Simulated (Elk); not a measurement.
# NaTiS₂: density of states by spin

NaTiS₂, trigonal, space group R3̄m (No. 166); a = 3.469 Å and c = 20.580 Å. A PBE+U calculation with U = 3 eV on Ti d in Elk (6 × 6 × 6 k-points). Zero is the top of the valence band. The minority spin is drawn downwards.

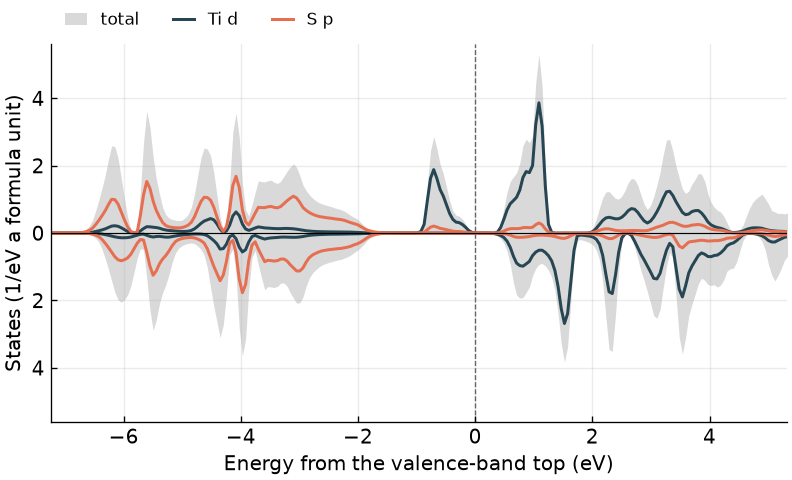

The two spins differ by 1.00 electrons a formula unit: a spin moment of 1.00 μB. No states of either spin lie in the 0.3 eV above zero. Centres of the Ti d states: 0.6 eV for the majority spin and 1.6 eV for the minority spin, so exchange and U together split them by 1.0 eV. Gaps from PBE+U hang on the choice of U and are often still too small. Of the few simple magnetic orders tried, parallel moments have the lowest energy. That alone doesn't make NaTiS₂ a ferromagnet, since spirals and orders with longer periods weren't among them. The curves by orbital count only what lies inside spheres round the atoms.

Cost of the run (Elk, PBE+U, LAPW, spin-polarised, NaTiS2, 4 atoms, k-mesh 6×6×6): 43 s of wall time on 4 threads of Arm Neoverse V1, shared host.
